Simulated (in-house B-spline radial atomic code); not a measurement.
# Yb²⁵⁺: ionisation energy by several methods

How far do functionals differ on the ionisation energy of Yb²⁵⁺? Each run solves Yb²⁵⁺ and then the next ion ([Kr] 4d8).

Program: in-house B-spline radial atomic code version 1. Level of theory: Dirac-Coulomb, several functionals; spherical all-electron atom at the radial basis limit. These are calculated values, not measurements, unless marked.

## Step 1: Starting point

```
element       : ytterbium (Z = 70)
charge        : +25
electrons     : 45
configuration : [Kr] 4d9
nucleus       : Fermi, rms radius 5.311 fm
```

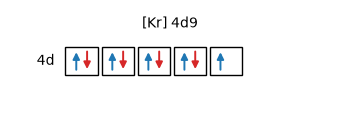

Outer shells as boxes.

The boxes only draw the filling; these runs are spin-restricted and spherical.

## Step 2: LDA (VWN5)

The run's settings:

```ini
Z = 70
electrons = 45.0
configuration = [Kr] 4d9
hamiltonian = dirac
method = lda,vwn
spin_polarised = False
nucleus = fermi
rms_radius = 5.3108
mass_number = 174
atomic_mass = 173.938867545
speed_of_light = 137.035999084
```

From the run's result record (rounded, not every field):

```text
{
  "status": "converged",
  "scf [iteration, energy, orbital gradient]": [
    [1, -13742.3702675, 3.39],
    [2, -13786.8573532, 1.03],
    [3, -13792.1514019, 0.326],
    [4, -13792.7462527, 0.102],
    [5, -13792.8081464, 0.0405],
    [6, -13792.8172207, 0.00128],
    [7, -13792.8172284, 1.17e-05],
    [8, -13792.8172284, 3.9e-07]
  ],
  "energy [hartree]": {"total": -13792.8172283, "kinetic": 15347.5340343, "nuclear": -32857.7578944, "coulomb": 3970.96239393, "xc": -253.55576213},
  "breit [hartree]": {"gaunt": 15.79157, "retardation": -1.668032, "frequency_dependence": -0.2478926},
  "qed [hartree]": {"self_energy": 11.32556, "uehling": -1.999961, "wichmann_kroll": 0.07292424},
  "recoil [hartree]": 0.02772247,
  "total_with_corrections [hartree]": -13769.5153449,
  "orbitals [hartree, bohr; first row names the columns]": [
    ["name", "occ", "eps", "<r>", "<r^2>", "<1/r>", "r_max", "density_at_nucleus", "small_component", "breit_shift", "self_energy", "hyperfine_A/g_I (MHz)"],
    ["1s1/2", 2.0, -2274.925, 0.019678, 0.00053077, 80.546, 0.01238, 399960.0, 0.068868, 7.4348, 4.5607, 130910000.0],
    ["2s1/2", 2.0, -410.15239, 0.082836, 0.0081686, 19.442, 0.070838, 55186.0, 0.015444, 0.95087, 0.64958, 17126000.0],
    ["2p1/2", 2.0, -392.71606, 0.068773, 0.0058688, 19.426, 0.052982, 2955.3, 0.015525, 1.4904, 0.03511, 5459100.0],
    ["2p3/2", 4.0, -354.31513, 0.076276, 0.0070825, 16.678, 0.059414, "-", 0.014174, 1.0416, 0.07563, 642150.0],
    ["3s1/2", 2.0, -115.75071, 0.21588, 0.05337, 7.1468, 0.19975, 12267.0, 0.0050443, 0.20983, 0.14858, 3776600.0],
    ["3p1/2", 2.0, -108.06602, 0.2056, 0.049187, 7.0653, 0.18747, 731.26, 0.0049895, 0.31266, 0.012365, 1193800.0],
    ["3p3/2", 4.0, -99.863442, 0.21937, 0.055767, 6.3641, 0.20073, "-", 0.0046124, 0.21895, 0.019578, 140520.0],
    ["3d3/2", 4.0, -86.745298, 0.19282, 0.043623, 6.2459, 0.15799, "-", 0.0044845, 0.1786, -0.0010301, 71856.0],
    ["3d5/2", 6.0, -84.955477, 0.19706, 0.045428, 6.0768, 0.16168, "-", 0.0043784, 0.14052, 0.0035151, 28533.0],
    ["4s1/2", 2.0, -44.421458, 0.46063, 0.23881, 3.2001, 0.4428, 3424.5, 0.0018759, 0.058432, 0.041344, 1052300.0],
    ["4p1/2", 2.0, -41.233061, 0.46185, 0.24174, 3.1175, 0.4413, 203.96, 0.0018113, 0.083543, 0.0033363, 324030.0],
    ["4p3/2", 4.0, -39.009578, 0.48594, 0.26718, 2.8854, 0.46555, "-", 0.001689, 0.057996, 0.0053089, 38498.0],
    ["4d3/2", 3.6, -33.722837, 0.48523, 0.2697, 2.7406, 0.45581, "-", 0.0015559, 0.043114, -0.00018086, 18282.0],
    ["4d5/2", 5.4, -33.268662, 0.4923, 0.27737, 2.6867, 0.46286, "-", 0.0015245, 0.033152, 0.00096378, 7279.9]
  ],
  "sum_r [bohr^k]": {"-1": 469.4175, "1": 12.51577, "2": 5.431225},
  "density_at_nucleus [bohr^-3]": 949478.2,
  "radius_at_0.001 [bohr]": 1.326,
  "radius_enclosing [bohr]": {"0.5": 0.2144, "0.9": 0.5732, "0.99": 0.829},
  "slater [hartree]": {
    "F0(4p1/2,4p1/2)": 1.9414,
    "F0(4p1/2,4p3/2)": 1.8903,
    "G2(4p1/2,4p3/2)": 0.97232,
    "F0(4p1/2,4d3/2)": 1.8919,
    "G1(4p1/2,4d3/2)": 1.2279,
    "F0(4p1/2,4d5/2)": 1.8772,
    "G3(4p1/2,4d5/2)": 0.76945,
    "F0(4p3/2,4p3/2)": 1.8446,
    "F2(4p3/2,4p3/2)": 0.96467,
    "F0(4p3/2,4d3/2)": 1.8448,
    "F2(4p3/2,4d3/2)": 0.94783,
    "G1(4p3/2,4d3/2)": 1.1769,
    "G3(4p3/2,4d3/2)": 0.75187,
    "F0(4p3/2,4d5/2)": 1.8316,
    "F2(4p3/2,4d5/2)": 0.94266,
    "G1(4p3/2,4d5/2)": 1.1783,
    "G3(4p3/2,4d5/2)": 0.75135,
    "F0(4d3/2,4d3/2)": 1.8495,
    "F2(4d3/2,4d3/2)": 0.94369,
    "F0(4d3/2,4d5/2)": 1.8359,
    "F2(4d3/2,4d5/2)": 0.93743,
    "G2(4d3/2,4d5/2)": 0.93422,
    "G4(4d3/2,4d5/2)": 0.63383,
    "F0(4d5/2,4d5/2)": 1.8227,
    "F2(4d5/2,4d5/2)": 0.93189,
    "F4(4d5/2,4d5/2)": 0.63216
  },
  "ionisation_energy [hartree]": 34.2884461,
  "ionisation_energy_with_corrections [hartree]": 34.2744391
}
```

It took 1.2 s on 1 thread, shared host.

The run also solves the next ion with the same method; the record keeps the difference, ionisation_energy. radius_at_0.001 is where the density falls to 0.001 electrons per bohr³.

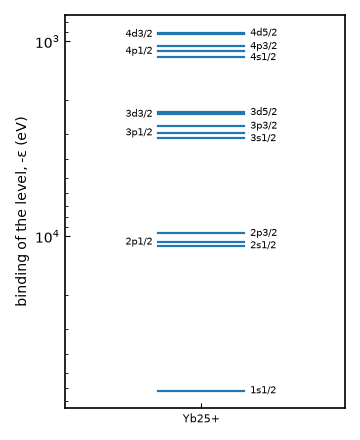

Orbital energies of this run on a logarithmic scale.

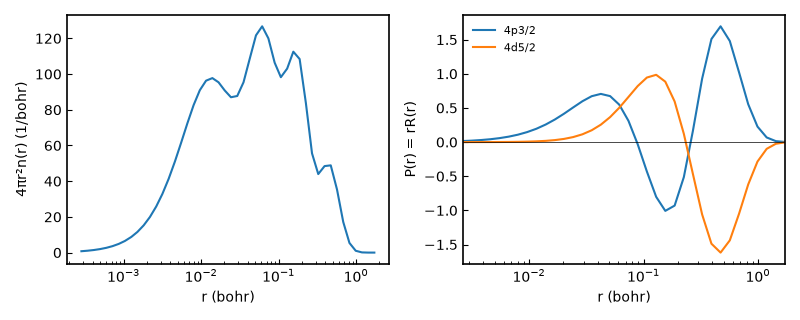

Radial density (left) and the radial functions of 4p3/2, 4d5/2 (right).

On the record's full grid the radial density has clear maxima near r = 0.014, 0.061, 0.15, 0.47 bohr.

## Step 3: relativistic LDA

Changes to the settings of step 2:

```diff
@@ -4,3 +4,3 @@
 hamiltonian = dirac
-method = lda,vwn
+method = lda_x_rel,vwn
 spin_polarised = False
```

Results of the run:

```text
{
  "status": "converged",
  "scf [iteration, energy, orbital gradient]": [
    [1, -13717.5248012, 3.38],
    [2, -13761.3381258, 1.02],
    [3, -13766.5226796, 0.322],
    [4, -13767.1032926, 0.101],
    [5, -13767.1635813, 0.04],
    [6, -13767.172444, 0.00131],
    [7, -13767.1724519, 1.59e-05],
    [8, -13767.1724519, 4.79e-07]
  ],
  "energy [hartree]": {"total": -13767.1724519, "kinetic": 15266.9694521, "nuclear": -32771.3628, "coulomb": 3964.72811651, "xc": -227.507220485},
  "qed [hartree]": {"self_energy": 11.23663, "uehling": -1.982517, "wichmann_kroll": 0.0723232},
  "recoil [hartree]": 0.02770198,
  "orbitals [hartree, bohr; first row names the columns]": [
    ["name", "occ", "eps", "<r>"],
    ["1s1/2", 2.0, -2261.7358, 0.019749],
    ["2s1/2", 2.0, -408.35619, 0.083088],
    ["2p1/2", 2.0, -391.23267, 0.068972],
    ["2p3/2", 4.0, -353.25463, 0.07644],
    ["3s1/2", 2.0, -115.38585, 0.2164],
    ["3p1/2", 2.0, -107.79103, 0.20603],
    ["3p3/2", 4.0, -99.669433, 0.21972],
    ["3d3/2", 4.0, -86.65757, 0.19303],
    ["3d5/2", 6.0, -84.877205, 0.19726],
    ["4s1/2", 2.0, -44.32643, 0.46149],
    ["4p1/2", 2.0, -41.166356, 0.46254],
    ["4p3/2", 4.0, -38.962197, 0.48649],
    ["4d3/2", 3.6, -33.706749, 0.4855],
    ["4d5/2", 5.4, -33.25449, 0.49255]
  ],
  "sum_r [bohr^k]": {"-1": 468.183, "1": 12.53038, "2": 5.442264},
  "ionisation_energy [hartree]": 34.2731796
}
```

Run time: 1.5 s. Hardware: 1 thread, shared host.

## Step 4: RPBE

Changes to the settings of step 3:

```diff
@@ -4,3 +4,3 @@
 hamiltonian = dirac
-method = lda_x_rel,vwn
+method = rpbe,pbe
 spin_polarised = False
```

Results of the run:

```text
{
  "status": "converged",
  "scf [iteration, energy, orbital gradient]": [
    [1, -13751.851149, 3.45],
    [2, -13796.7575617, 0.991],
    [3, -13801.7730222, 0.318],
    [4, -13802.3480765, 0.102],
    [5, -13802.4100384, 0.039],
    [6, -13802.4186077, 0.00111],
    [7, -13802.4186141, 1.9e-05],
    [8, -13802.4186141, 1.24e-06],
    [9, -13802.4186141, 5.77e-07]
  ],
  "energy [hartree]": {"total": -13802.4186141, "kinetic": 15362.375507, "nuclear": -32873.3839222, "coulomb": 3971.84603941, "xc": -263.256238287},
  "breit [hartree]": {"gaunt": 15.80801, "retardation": -1.668532, "frequency_dependence": -0.248267},
  "qed [hartree]": {"self_energy": 11.3517, "uehling": -2.005158, "wichmann_kroll": 0.07308605},
  "recoil [hartree]": 0.02775403,
  "total_with_corrections [hartree]": -13779.0800206,
  "orbitals [hartree, bohr; first row names the columns]": [
    ["name", "occ", "eps", "<r>"],
    ["1s1/2", 2.0, -2276.9655, 0.019663],
    ["2s1/2", 2.0, -410.44052, 0.08278],
    ["2p1/2", 2.0, -392.81685, 0.068752],
    ["2p3/2", 4.0, -354.37661, 0.076259],
    ["3s1/2", 2.0, -115.82635, 0.21563],
    ["3p1/2", 2.0, -108.0884, 0.20544],
    ["3p3/2", 4.0, -99.871338, 0.21918],
    ["3d3/2", 4.0, -86.733823, 0.19273],
    ["3d5/2", 6.0, -84.942775, 0.19696],
    ["4s1/2", 2.0, -44.470191, 0.46045],
    ["4p1/2", 2.0, -41.254945, 0.4619],
    ["4p3/2", 4.0, -39.041486, 0.48567],
    ["4d3/2", 3.6, -33.726284, 0.48534],
    ["4d5/2", 5.4, -33.27444, 0.49233]
  ],
  "sum_r [bohr^k]": {"-1": 469.6408, "1": 12.5122, "2": 5.427191},
  "ionisation_energy [hartree]": 34.2929773,
  "ionisation_energy_with_corrections [hartree]": 34.2789479
}
```

It took 1.7 s on 1 thread, shared host.

## Step 5: Results

| method | rung | total energy (hartree) | ΔSCF (eV) | −ε highest (eV) | ΔSCF less tabulated (eV) |
| --- | --- | --- | --- | --- | --- |
| LDA (VWN5) | LDA | -13792.8172 | 933.04 | 905.29 (4d5/2) | +9.04 |
| relativistic LDA | LDA | -13767.1725 | 932.62 | 904.90 (4d5/2) | +8.62 |
| RPBE | GGA | -13802.4186 | 933.16 | 905.44 (4d5/2) | +9.16 |

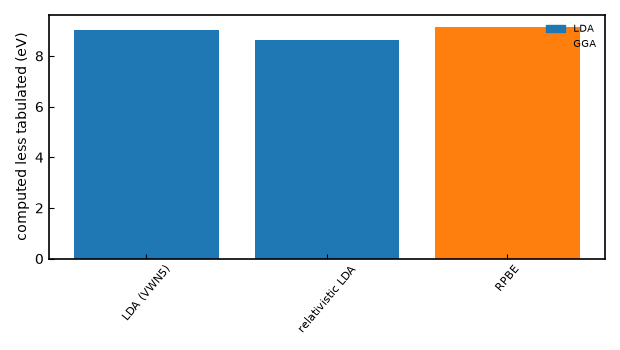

Error of each method against the tabulated value; one colour a rung.

The tabulated ionisation energy is 924 ± 4 eV (tabulated theoretical; NIST Atomic Spectra Database). relativistic LDA comes nearest (+8.62 eV) and RPBE is farthest (+9.16 eV, 0.99 %). All methods miss on the same side by much the same amount, which points to something that they share. Open shells are averaged (over orientations, and over spins where the run is restricted), while tables refer to the lowest levels.

Members of this set that are not shown: 1 used exact exchange with fractional occupations of an open shell, which is unsound here.

What each method cost (CPU seconds, one thread, shared host; runs marked * also made radial tables):

| method | CPU time | miss (eV) |
| --- | --- | --- |
| LDA (VWN5)* | 1.2 s | +9.04 |
| relativistic LDA | 1.5 s | +8.62 |
| RPBE | 1.7 s | +9.16 |
